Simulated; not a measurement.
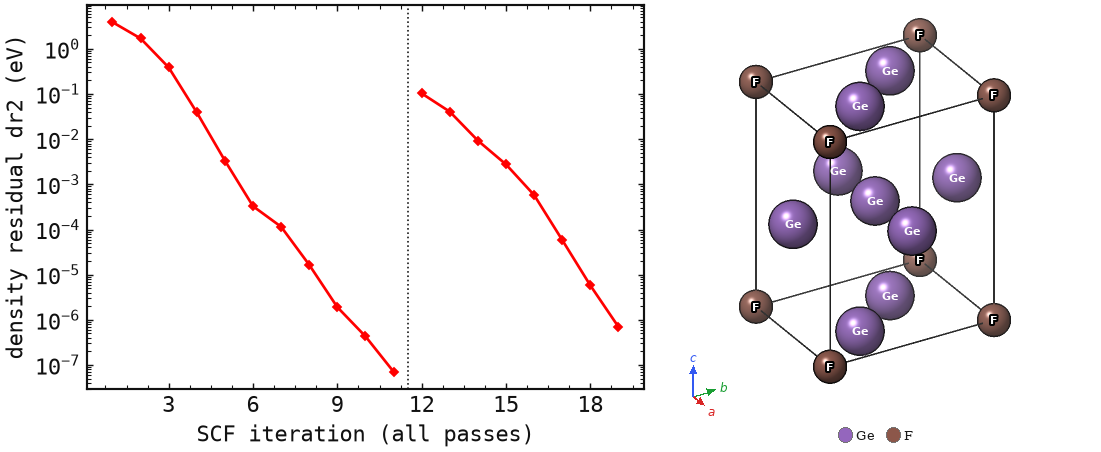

Beside the plot: the structure in its conventional cell.

The plot shows the SCF iterations of a calculation: density residual dr2. Each stretch between dotted lines is the SCF of one geometry step of a relaxation.

Ge₅F (6 atoms in the cell), run with an electronic-structure code.

```
crystal:
  lattice:
    - [5.2204505519, 0.0, 0.0]
    - [-2.6102252759, 4.5210427971, 0.0]
    - [0.0, 0.0, 4.9848127539]
  atoms:
    - { symbol: Ge, position: [0.0, 0.5, 0.5] }
    - { symbol: Ge, position: [0.3333333333, 0.6666666667, 0.0] }
    - { symbol: Ge, position: [0.6666666667, 0.3333333333, 0.0] }
    - { symbol: Ge, position: [0.5, 0.0, 0.5] }
    - { symbol: Ge, position: [0.5, 0.5, 0.5] }
    - { symbol: F, position: [0.0, 0.0, 0.0] }
basis:
  ecutwfc: "14.7 Ry"
kpoints:
  mp_grid: { grid: [18, 18, 12] }
hamiltonian:
  xc: pbe
  pseudopotentials: { kind: paw_fr }
scf:
  occupations: { method: gaussian, width: 0.1 }
output:
  forces: true
  eigenvalues: true
  stress: true
relax:
  adjacent_minimum: "off"
  f_tol: 0.01
  max_steps: 80
  cell: { stress_tol: 0.05 }
magnetization:
  noncollinear: true
  spin_orbit: true
```

Launched with:
```bash
dft run input.yaml --threads 1 --pin off --max-ram 2560MiB --backend cpu --events-out ev --progress --plain --runs-dir out
```

**How did this run end?**

It was still iterating, at step 19, when the time limit ended it. There are 2 passes, of 11 and 8 iterations. In pass 2, the residual is still falling at the last step (down to 7 × 10⁻⁷).

Timing: the run behind this (6 atoms in its input) was stopped at its time limit after 6.7 min of wall time on one thread of Intel Xeon Platinum 8488C (Sapphire Rapids), with a peak memory of 1.6 GiB. The host was shared, and the program was a development build.
